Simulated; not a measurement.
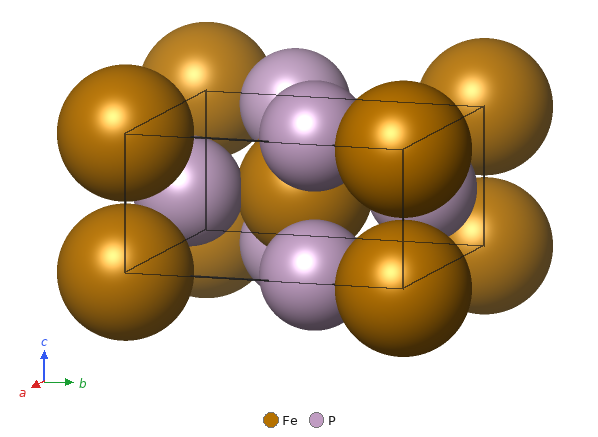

View slightly off an axis, drawn as a space-filling model. The edges of the conventional unit cell are marked.

FeP$_{2}$, space group Pnnm (No. 58), a = 4.929 Å, b = 5.633 Å, c = 2.717 Å, α = 90.00°, β = 90.00°, γ = 90.00°. Origin of the cell: a structure listed in the Materials Project. Earlier steps of the study, as a rule a relaxation of our own, may have changed the cell and positions, so they can lie some per cent off the listed ones. It was the input of a calculation with the program.

This one geometry was computed with an electronic-structure code (DFT, plane waves, PAW) at six levels of theory: HSE06, r2SCAN, LC-wPBE, LDA, dielectric-dependent PBE0 (fraction 1/eps_inf of PBE) and PBE0. It was relaxed beforehand with r2SCAN.

### Which level gives the highest pressure at this volume, and what does that say about its equilibrium volume?

Highest: dielectric-dependent PBE0 (fraction 1/eps_inf of PBE) (0.7 GPa), which points to the largest equilibrium volume. Lowest, with the smallest volume: LC-wPBE (-12.3 GPa). Levels within 0.5 GPa of each other can't be told apart.

### How does the band gap change with the level of theory?

LDA: a gap of 0.35 eV, indirect; r2SCAN: a gap of 0.67 eV, indirect; dielectric-dependent PBE0 (fraction 1/eps_inf of PBE): a gap of 0.74 eV, indirect; HSE06: a gap of 1.58 eV, indirect; PBE0: a gap of 2.29 eV, indirect; LC-wPBE: a gap of 6.28 eV, indirect.

### Collect the results in a table.

| level | cutoff (eV) | k-mesh of the run's cell | gap (eV) | pressure (GPa) |
| --- | --- | --- | --- | --- |
| HSE06 | 420 | 4×4×6 | 1.58 | -4.1 |
| r2SCAN | 500 | 6×4×10 | 0.67 | 0.0 |
| LC-wPBE | 420 | 4×4×6 | 6.28 | -12.3 |
| LDA | 420 | 6×4×10 | 0.35 | -7.9 |
| dielectric-dependent PBE0 (fraction 1/eps_inf of PBE) | 420 | 4×4×6 | 0.74 | 0.7 |
| PBE0 | 420 | 4×4×6 | 2.29 | -4.3 |

Gaps are taken on the k-mesh or band path of each run.

Run times: 6 timed runs behind this (inputs of 6 atoms) took 4.2 s to 2.5 min of wall time each (median 90 s), on 4 threads of Arm Neoverse V1. For example: LDA single point, 4.2 s; r2SCAN single point, 9.5 s; LC-wPBE single point, 61 s; HSE06 single point, 2 min; PBE0 single point, 2 min. Launch command: `dft run input.yaml --threads 4 --pin off --max-ram 5529MiB --backend cpu --events-out ev --progress --plain --runs-dir out`. The times give a sense of scale, and aren't a controlled comparison. The hosts were shared with other jobs. The program was a development build.
